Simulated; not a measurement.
**Run report: AuCl$_{2}$, single-point calculation**

AuCl$_{2}$, multiplicity 2, computed with UKS BLYP-D4/def2-TZVP.

The geometry comes from this level: PBE0-D4/def2-TZVP.

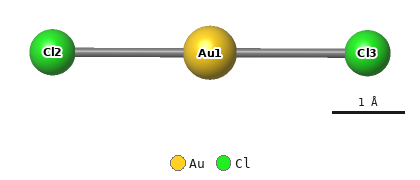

**Figure 1.** The input geometry (ball-and-stick view, seen at a tilt; atoms are numbered from 1 in the order of the input). Sticks mark near contacts.

**Input file**
```yaml
crystal:
  periodic: [false, false, false]
  atoms:
    - {symbol: Au, position_ang: [-0.000032, -0.000007, -0.000012]}
    - {symbol: Cl, position_ang: [1.588925, -1.522286, -0.062500]}
    - {symbol: Cl, position_ang: [-1.588893, 1.522283, 0.062512]}
basis:
  gaussian: {orbitals: def2-TZVP, initial_orbitals: start.molden}
magnetization: {spin_polarized: true, initial_magnetization: 1}
hamiltonian: {xc: {name: BLYP}, dispersion: d4}
scf: {omitted_lower_state_checks: [starts]}
output: {orbitals: {seedname: orbitals}}
```

Launch command:
```bash
dft run in.yaml --threads 4 --pin off --events-out ev --progress --plain --max-ram 3916MiB
```

**What the program printed**
```
Functional definition: BLYP
  name "BLYP"
  cite "Becke, Phys. Rev. A 38, 3098 (1988) doi:10.1103/PhysRevA.38.3098"
  cite "Lee, Yang & Parr, Phys. Rev. B 37, 785 (1988) doi:10.1103/PhysRevB.37.785"
  parameter beta = 0.0042
  parameter a = 0.04918
  parameter b = 0.132
  parameter c = 0.2533
  parameter d = 0.349
  exchange = b88_x(beta = beta)
  correlation = lyp_c(a = a, b = b, c = c, d = d)
these checks for a lower state are left out or cut short: starts
870 factors; their error is unknown
mean field evaluation 1: about -28740.0700 eV, gradient 1.2e1 eV
mean field evaluation 2: about -28740.2542 eV, gradient 2.6e-1 eV
mean field evaluation 4: about -28740.2522 eV, gradient 3.2e-2 eV
mean field evaluation 8: about -28740.2522 eV, gradient 1.4e-5 eV
mean field -28740.25215836 eV, -1056.1847859773 hartree, gradient 3.7e-6 eV, S^2 0.751559; 0 other end points of the search recorded, 0 dependent functions left out
reference -28740.25245578 eV, -1056.1847969071 hartree; 27, 26 occupied and 87, 88 virtual orbitals, 870 factors
Total energy: -28740.42995227 eV, -1056.1913197829 hartree
Checks for a lower state left out: starts
```

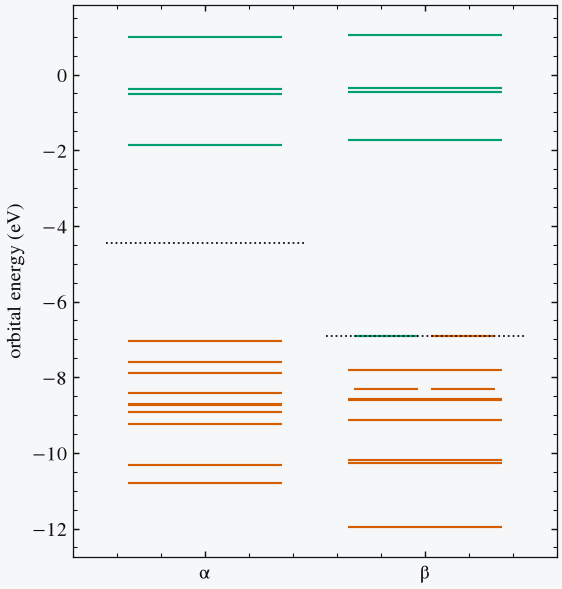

**Figure 2.** Orbital energies near the frontier for α and β spins; the dotted line parts filled from empty levels, and levels within 0.02 eV of each other stand side by side. α: highest filled −7.05 eV, lowest empty −1.86 eV, 5.19 eV apart; β: highest filled −6.90 eV, lowest empty −6.90 eV, 0.00 eV apart.

**Key numbers**

| quantity | value |
| --- | --- |
| outcome | converged |
| total energy | −28740.4300 eV |
| mean-field energy | −28740.2525 eV |
| dispersion energy | −0.1775 eV |
| ⟨S²⟩ | 0.752 |
| SCF solution under orbital rotations | stable |
| HOMO (either spin) | −6.90 eV |
| LUMO (either spin) | −6.90 eV |
| hardware | 4 threads of Arm Neoverse V1, 23 GiB of memory available, shared host |
| wall time | 5.5 s (CPU time 19 s) |
| peak memory | 0.29 GiB |
